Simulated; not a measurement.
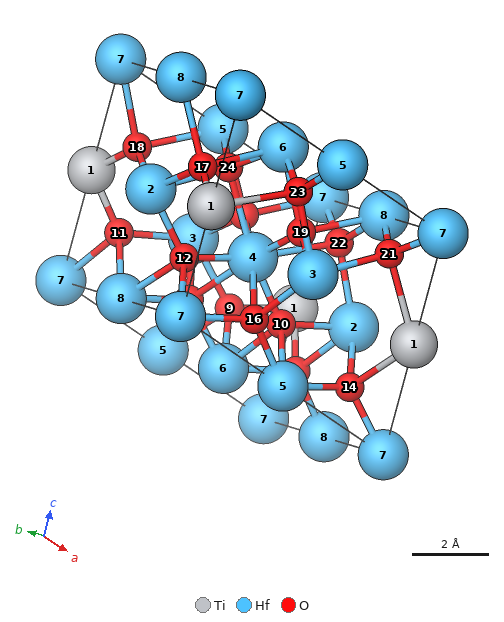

*The structure as given in the input (ball-and-stick view of the cell of the calculation, seen slightly off an axis; atoms are numbered from 1 in the order of the input). An atom can appear more than once, as a periodic image.*

# Geometry relaxation, with input and output: Hf$_{7}$TiO$_{16}$ (part 1 of 3)

The run: geometry relaxation of Hf$_{7}$TiO$_{16}$ (defect cell, 24 atoms in the cell). Method and program: DFT PBE, scalar-relativistic, plane waves, PAW, spin-polarised.

The structure derives from a Materials Project entry. It belongs to a series of runs on one base structure; here: Ti on a Hf site (a), charge +0, atoms relaxed at the host's cell, started again with a moment of 2 μB. Figures and captions count atoms from 1; the log counts them from 0 in places.

**The input**
```yaml
crystal:
  lattice:
    - [-7.2086095853, 0.0, 0.0]
    - [0.0, 7.2086095853, 0.0]
    - [3.6043047926, -3.6043047926, -5.263967099]
  atoms:
    - { symbol: Ti, position: [0.9999470014, 0.9995314387, 0.5006290023], spin: 2.0 }
    - { symbol: Hf, position: [0.9974924497, 0.4971014813, 0.4957362956] }
    - { symbol: Hf, position: [0.5026347974, 1.0022340566, 0.5060113302] }
    - { symbol: Hf, position: [0.4999360184, 0.4995255425, 0.5006165507] }
    - { symbol: Hf, position: [0.5023856633, 1.0018404237, 1.0011091503] }
    - { symbol: Hf, position: [0.5019513954, 0.4972725196, 1.0004849891] }
    - { symbol: Hf, position: [0.997795676, 1.0016524819, 1.0004880021] }
    - { symbol: Hf, position: [0.9979739107, 0.4976998657, 1.0010887197] }
    - { symbol: O, position: [0.6809457068, 0.9082857399, 0.3173314721] }
    - { symbol: O, position: [0.6402421205, 0.4006444083, 0.3030478859] }
    - { symbol: O, position: [0.1356312813, 0.9077301176, 0.3173156577] }
    - { symbol: O, position: [0.1620677547, 0.4010813929, 0.3030598568] }
    - { symbol: O, position: [0.8452929629, 0.5699328708, 0.1916641191] }
    - { symbol: O, position: [0.8456023968, 0.120402981, 0.1916143544] }
    - { symbol: O, position: [0.347080704, 0.6191257425, 0.194702341] }
    - { symbol: O, position: [0.3468991075, 0.0742558299, 0.1947398363] }
    - { symbol: O, position: [0.0919832803, 0.318538575, 0.6842108638] }
    - { symbol: O, position: [0.0914548016, 0.8641585968, 0.6842398555] }
    - { symbol: O, position: [0.5986603664, 0.3595456055, 0.6985351129] }
    - { symbol: O, position: [0.5990791289, 0.8374361367, 0.6985061817] }
    - { symbol: O, position: [0.8791274304, 0.1544179666, 0.8100452226] }
    - { symbol: O, position: [0.9257532712, 0.652582442, 0.8068981057] }
    - { symbol: O, position: [0.430119668, 0.1540787123, 0.8100318449] }
    - { symbol: O, position: [0.3803762213, 0.6527871338, 0.8069122846] }
  host:
    lattice:
      - [3.6043047926, 0.0, 0.0]
      - [0.0, 3.6043047926, 0.0]
      - [0.0, 0.0, 5.263967099]
    atoms:
      - { symbol: Hf, position: [0.5, 0.5, 0.5] }
      - { symbol: Hf, position: [0.0, 0.0, 0.0] }
      - { symbol: O, position: [0.0, 0.5, 0.6932521135] }
      - { symbol: O, position: [0.5, 0.0, 0.8067478865] }
      - { symbol: O, position: [0.5, 0.0, 0.3067478865] }
      - { symbol: O, position: [0.0, 0.5, 0.1932521135] }
basis:
  ecutwfc: 420
  xc_grid: 2
kpoints:
  mp_grid: { grid: [2, 2, 2], shift: [0.0, 0.0, 0.0] }
hamiltonian:
  xc: pbe
scf:
  occupations: { method: gaussian, width: 0.01 }
output:
  forces: true
  stress: false
  eigenvalues: true
  populations: true
  charged_corrections: { defect_position: [1.0, 1.0, 0.5] }
  write_density: true
  write_potential: true
  elf: true
  volumetric_format: npy
magnetization:
  spin_polarized: true
relax:
  adjacent_minimum: "off"
  f_tol: 0.025
  max_steps: 45
```

Hardware: 4 threads of Arm Neoverse V1, 24 GiB of memory available, shared host.

Launch command:
```bash
dft run input.yaml --threads 4 --pin off --max-ram 10240MiB --backend cpu --events-out ev --progress --plain --runs-dir out
```

**Output**
```
Engine: dft, aarch64-unknown-linux-gnu
Pseudopotentials: kind: paw
Pseudopotential: Ti, paw, valence charge 12, recommended cutoff 420 eV (normal), Ti.paw
Pseudopotential: Hf, paw, valence charge 26, recommended cutoff 420 eV (normal), Hf.paw
Pseudopotential: O, paw, valence charge 6, recommended cutoff 420 eV (normal), O.paw
Functional definition: PBE
  parameter kappa = 0.804
  parameter beta = 0.06672455060314922
  exchange = pbe_x(kappa = kappa, mu = beta*pi^2/3)
  correlation = pbe_c(beta = beta)
Crystal: 24 atoms, lattice volume = 273.537 Å³
Basis set: ecut = 420 eV, 5297 PW (Γ), exchange–correlation on 100×100×100 points (8 copies of the dense FFT grid, shifted against one another)
Bands: 176, of which v1, the nominal top of the filled ones, is band 145 counted from 1 (144 counted from 0)
Symmetry: 1 space group operations
Space group: P1 (ITA 1), of the structure as read, at distance tolerance 6.5e-5 Å
Magnetic group: BNS 1.1 (UNI 1), of the structure as read, at distance tolerance 6.5e-5 Å
k-points: 8
Non-local potential: Ti, projectors of the file, l = 0: 3, l = 1: 2, l = 2: 3, l = 3: 1
Non-local potential: Hf, projectors of the file, l = 0: 3, l = 1: 2, l = 2: 2, l = 3: 3
Non-local potential: O, projectors of the file, l = 0: 2, l = 1: 2, l = 2: 1
PAW form: soft (Blöchl's): semilocal exchange-correlation on the pseudo side does not see the compensation charge
PAW one-centre angular grid: Ti, 590 points (default); XC on 64 Gauss nodes
PAW one-centre angular grid: Hf, 590 points (default); XC on 64 Gauss nodes
PAW one-centre angular grid: O, 110 points (default); XC on 64 Gauss nodes
Initial density: superposition of atomic densities (chi_scale 0.1, normalization cell, long waves kept (reshape's long-wave potential 0.12 eV rms))
Starting moments: Σ|m| = 2 μB on 1 of 24 sites
Initial wavefunctions: pseudopotential atomic-orbital guess
Functional: x = pbe(κ = 0.804, μ = 0.2195149727645171), c = pbe(β = 0.06672455060314922)
SCF iter   1: F=—  HF=-121673.699503 eV  |F-HF|=—  |Δ(HF+E_count)|=         —  Δρ=5.29e-2 (↑5.29e-2 ↓4.39e-2)  dr2=2.13e1  dr2_m=1.28e0  M=0.000 μB ∫|m|=0.823 μB  β_m=0.30  ethr=3.10e-3  ⟨swp⟩=5.7  Hψ=8347  notcnv=0  defer=72
Mixer restart at iter 1: flushing history
preconditioner: auto → Resta (q_TF=auto, 2.755 Å⁻¹)  ε∞=4.9  [insulator: Δε(μ)=3.063 eV  Ē_g=18.800 eV  σ=0.010 eV  W_gap=1.00  n_scr=104 (ndim 8)  ℏωp=37.2 eV  f_vac=0.002  D(μ)=0.00/eV (n_scr^D=0)  ε∞_Penn≈4.9]
spin=Collinear: Resta preconditioning applied to the charge; magnetization (m = ρ↑ − ρ↓) channel mixes plain (no charge-response kernel on spin).
SCF iter   2: F=—  HF=-121670.479867 eV  |F-HF|=—  |Δ(HF+E_count)|=    3.22e0  Δρ=3.47e-2 (↑3.47e-2 ↓2.94e-2)  dr2=8.95e0  dr2_m=6.55e-1  M=0.000 μB ∫|m|=0.748 μB  β_m=0.53  ethr=3.10e-3  ⟨swp⟩=3.0  Hψ=5560  notcnv=0  defer=404
SCF iter   3: F=—  HF=-121668.798048 eV  |F-HF|=—  |Δ(HF+E_count)|=    1.68e0  Δρ=1.35e-2 (↑1.13e-2 ↓1.35e-2)  dr2=1.27e0  dr2_m=7.23e-2  M=0.000 μB ∫|m|=0.424 μB  β_m=0.53  ethr=3.09e-3  ⟨swp⟩=3.4  Hψ=3712  notcnv=0  defer=404
SCF iter   4: F=—  HF=-121668.824480 eV  |F-HF|=—  |Δ(HF+E_count)|=   2.64e-2  Δρ=5.81e-3 (↑4.01e-3 ↓5.81e-3)  dr2=2.08e-1  dr2_m=1.54e-2  M=0.000 μB ∫|m|=0.220 μB  β_m=0.76  ethr=4.37e-4  ⟨swp⟩=2.2  Hψ=5649  notcnv=0  defer=420
SCF iter   5: F=—  HF=-121668.933164 eV  |F-HF|=—  |Δ(HF+E_count)|=         —  Δρ=1.75e-3 (↑1.75e-3 ↓1.09e-3)  dr2=2.22e-2  dr2_m=9.53e-4  M=0.000 μB ∫|m|=0.030 μB  β_m=0.76  ethr=7.16e-5  ⟨swp⟩=3.3  Hψ=5291  notcnv=0  defer=420
Mixer restart at iter 5: flushing history
SCF iter   6: F=—  HF=-121668.939564 eV  |F-HF|=—  |Δ(HF+E_count)|=   6.40e-3  Δρ=1.01e-3 (↑7.88e-4 ↓1.01e-3)  dr2=6.00e-3  dr2_m=1.85e-4  M=0.000 μB ∫|m|=0.014 μB  β_m=0.70  ethr=7.66e-6  ⟨swp⟩=2.9  Hψ=5160  notcnv=0  defer=420
SCF iter   7: F=—  HF=-121668.940447 eV  |F-HF|=—  |Δ(HF+E_count)|=   8.84e-4  Δρ=4.39e-4 (↑4.39e-4 ↓3.43e-4)  dr2=2.13e-3  dr2_m=7.69e-5  M=0.000 μB ∫|m|=0.010 μB  β_m=0.85  ethr=2.07e-6  ⟨swp⟩=2.0  Hψ=5212  notcnv=0  defer=420
SCF iter   8: F=—  HF=-121668.942534 eV  |F-HF|=—  |Δ(HF+E_count)|=   2.09e-3  Δρ=2.47e-4 (↑2.47e-4 ↓2.38e-4)  dr2=7.11e-4  dr2_m=4.46e-6  M=0.000 μB ∫|m|=0.002 μB  β_m=0.71  ethr=7.33e-7  ⟨swp⟩=2.0  Hψ=4897  notcnv=0  defer=420
SCF iter   9: F=—  HF=-121668.942582 eV  |F-HF|=—  |Δ(HF+E_count)|=   4.77e-5  Δρ=8.12e-5 (↑8.12e-5 ↓6.36e-5)  dr2=7.59e-5  dr2_m=6.26e-7  M=0.000 μB ∫|m|=0.001 μB  β_m=0.73  ethr=2.45e-7  ⟨swp⟩=2.0  Hψ=5162  notcnv=0  defer=420
SCF iter  10: F=—  HF=-121668.942638 eV  |F-HF|=—  |Δ(HF+E_count)|=   5.63e-5  Δρ=2.96e-5 (↑2.77e-5 ↓2.96e-5)  dr2=1.12e-5  dr2_m=2.13e-7  M=0.000 μB ∫|m|=0.000 μB  β_m=0.87  ethr=2.62e-8  ⟨swp⟩=2.0  Hψ=5204  notcnv=0  defer=420
SCF iter  11: F=—  HF=-121668.942652 eV  |F-HF|=—  |Δ(HF+E_count)|=   1.33e-5  Δρ=1.73e-5 (↑1.73e-5 ↓1.20e-5)  dr2=2.52e-6  dr2_m=6.20e-8  M=0.000 μB ∫|m|=0.000 μB  β_m=0.81  ethr=3.87e-9  ⟨swp⟩=14.4  Hψ=24699  notcnv=0
SCF iter  12: F=-121668.942652 eV  HF=-121668.942652 eV  |F-HF|=3.25e-7  |Δ(HF+E_count)|=   3.63e-7  Δρ=8.20e-6 (↑4.36e-6 ↓8.20e-6)  dr2=4.23e-7  dr2_m=1.82e-8  M=0.000 μB ∫|m|=0.000 μB  ethr=8.69e-10  ⟨swp⟩=10.5  Hψ=22053  notcnv=0
WARN: the starting moments were not kept: the SCF closed with an absolute magnetisation of 1.8e-4 μB, where they sum to 2 μB in size (1 site). That is at most 0.1 of that sum. Measured as dr2_m measures the in/out step, that magnetisation stands 4.9e-9 eV from none, at or under the dr2_threshold of 1.6e-5 eV: it is no larger than a step whose dr2_m would equal this threshold. The system may hold no moment; this SCF shows only that its start led to no more than that. To try another start: raise the starting moments (crystal.atoms[].spin, magnetization.per_species, magnetization.initial_magnetization, or on a non-collinear deck that types none of these the spinor_matrix: blocks that start its atoms; where the total moment is fixed, keep their sum and leave initial_magnetization as it is; typed ones take the place of any that the run laid by itself, positive ones on a crystal's lanthanoids without a Hubbard term where scf.initial_density.shell_occupations: [] is typed) or, if the notice of its spin-set hold's release reads "site moments contracting" or "site moments show no strong build", lengthen the hold (scf.mixing.spin_hold: { on: { confirm: 4 } }). Each may lead to a state that holds a moment. A second SCF, from the converged charge density, with the starting moments and any scf.initial_density.shell_occupations laid on it anew, would have followed, and was not run: the deck does not ask for one (magnetization.retry_lost_moments is false, the default). To let it run, set magnetization.retry_lost_moments: true and run the deck again, where that key's refused combinations let it; where memory then withholds it, that run's warning says so.
SCF 1 converged in 12 iterations: F = -121668.942652 eV  dr2 = 4.23e-7
  Residual-converged pass: ⟨swp⟩=1.0  Hψ=2880  notcnv=0  max |occ|·‖R‖ = 7.1e-9 eV (tolerance 1.0e-8 eV)  dr2=4.23e-7  dr2_m=1.82e-8  dr2_onsite=1.78e-7  max |Δocc| = 0.0e0
  greatest PAW one-centre occupation: 0.999 electrons in one spin orbital (limit 2), on the Ti atom at site 0 (counted from 0), in its partial waves of l = 0
relax step   1: F+E_penalty+E_count = -121668.94265173 eV  Δ(F+E_penalty+E_count) = +0.000e0 eV  max|allowed force component| = 3.146e-3 eV/Å  Δτ_max = 0.0000 Å  (12 SCF iters, dr2 threshold 1.56e-5 eV, accepted)
Initial density: handed on by an earlier stage of this run
Starting moments: Σ|m| = 2 μB on 1 of 24 sites; this step starts from the density that it was given
Initial wavefunctions: those handed on with the density
iter 1 solved again at ethr=8.24e-11 eV; its pass at ethr=3.10e-3 eV (dr2=2.39e-7 eV) is discarded
SCF iter   1: F=—  HF=-121668.942652 eV  |F-HF|=—  |Δ(HF+E_count)|=         —  Δρ=6.88e-6 (↑4.09e-6 ↓6.88e-6)  dr2=2.39e-7  dr2_m=2.04e-8  M=0.000 μB ∫|m|=0.000 μB  β_m=0.65  ethr=8.24e-11  ⟨swp⟩=1.0  Hψ=6624  notcnv=0
preconditioner: auto → Resta (q_TF=auto, 2.755 Å⁻¹)  ε∞=5.4  [insulator: Δε(μ)=3.274 eV  Ē_g=17.774 eV  σ=0.010 eV  W_gap=1.00  n_scr=104 (ndim 8)  ℏωp=37.2 eV  f_vac=0.059  D(μ)=0.00/eV (n_scr^D=0)  ε∞_Penn≈5.4]
spin=Collinear: Resta preconditioning applied to the charge; magnetization (m = ρ↑ − ρ↓) channel mixes plain (no charge-response kernel on spin).
SCF iter   2: F=—  HF=-121668.942652 eV  |F-HF|=—  |Δ(HF+E_count)|=   3.96e-8  Δρ=3.19e-6 (↑3.19e-6 ↓2.32e-6)  dr2=6.42e-8  dr2_m=6.06e-9  M=0.000 μB ∫|m|=0.000 μB  β_m=0.40  ethr=8.23e-11  ⟨swp⟩=2.5  Hψ=5144  notcnv=0
iter 3 did not close the SCF: its close was put off for a magnetic moment that had not settled (scf_convergence_deferred on its scf_iter line)
SCF iter   3: F=-121668.942652 eV  HF=-121668.942652 eV  |F-HF|=9.76e-9  |Δ(HF+E_count)|=   1.09e-8  Δρ=2.66e-6 (↑1.63e-6 ↓2.66e-6)  dr2=6.54e-8  dr2_m=4.29e-9  M=0.000 μB ∫|m|=0.000 μB  β_m=0.70  ethr=2.21e-11  ⟨swp⟩=6.0  Hψ=17567  notcnv=0
SCF iter   4: F=-121668.942652 eV  HF=-121668.942652 eV  |F-HF|=2.08e-9  |Δ(HF+E_count)|=   4.58e-8  Δρ=7.98e-7 (↑6.71e-7 ↓7.98e-7)  dr2=6.44e-9  dr2_m=2.64e-11  M=0.000 μB ∫|m|=0.000 μB  ethr=2.21e-11  ⟨swp⟩=6.0  Hψ=16849  notcnv=0
the starting moments were not kept: the SCF closed with an absolute magnetisation of 7.1e-6 μB, where they sum to 2 μB in size (1 site). That is at most 0.1 of that sum. Measured as dr2_m measures the in/out step, that magnetisation stands 6.7e-12 eV from none, at or under the dr2_threshold of 1.0e-7 eV: it is no larger than a step whose dr2_m would equal this threshold.
SCF 2 converged in 4 iterations: F = -121668.942652 eV  dr2 = 6.44e-9
relax step   2: F+E_penalty+E_count = -121668.94265209 eV  Δ(F+E_penalty+E_count) = -3.606e-7 eV  max|allowed force component| = 3.128e-3 eV/Å  Δτ_max = 0.0000 Å  (4 SCF iters, accepted)
```

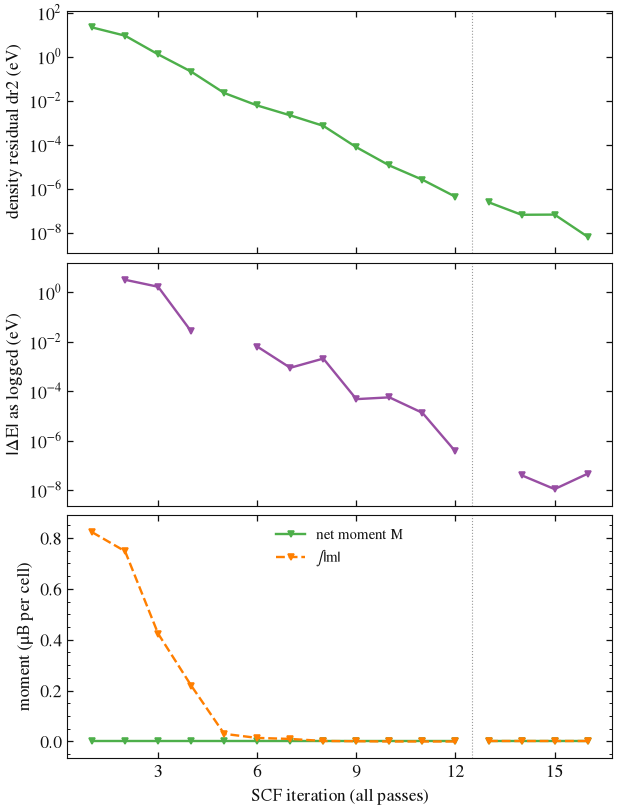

*Convergence of the self-consistent field: density residual dr2, size of the energy change and magnetic moment against the SCF iteration. The dotted lines part the SCF passes of the relaxation: geometry steps, rejected trials and re-solves on a re-selected basis.*

The passes take 12 and 4 iterations. The net moment stays at 0.0 μB per cell, and ∫|m| falls to zero.

The PBE relaxation behind this (24 atoms in its input) took 58 s on 4 threads of Arm Neoverse V1. The machine was shared with other jobs. The program was a development build.
